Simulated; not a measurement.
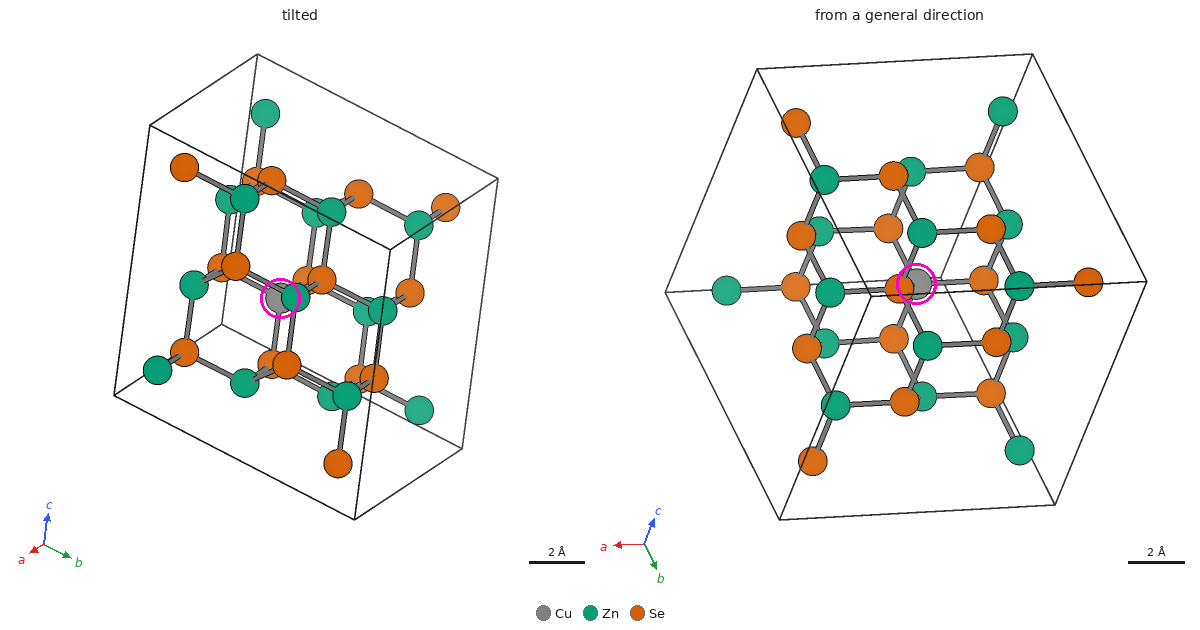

An orthographic ball-and-stick view of the structure, slightly off an axis and from a general direction. The frame is the supercell; atoms at its boundary are shown with their periodic copies. The host is ZnSe, in a cell of 32 sites, and the cell carries a charge of +1. A ring marks the defect's site.

**Spot the defect.**

Copper on a zinc site (a substitutional impurity). It is bonded to four Se in a tetrahedral arrangement at about 2.4 Å.

Theory: DFT PBE, scalar-relativistic, plane waves, PAW. Numerical settings: E_cut = 420 eV, k-points on a 2×2×2 grid, Gaussian smearing of 0.01 eV, collinear spins.

**Does the calculation give a net moment?**

Yes, 2.0 μB in the cell.

The atoms were relaxed in the host's cell with the program, DFT PBE, scalar-relativistic, plane waves, PAW.

The PBE relaxation behind this (32 atoms in its input) needed 1.9 min of wall time on 4 threads of Intel Xeon Platinum 8488C (Sapphire Rapids), with a peak memory of 4.1 GiB. The machine was shared, so the time is rough. The program was a development build.
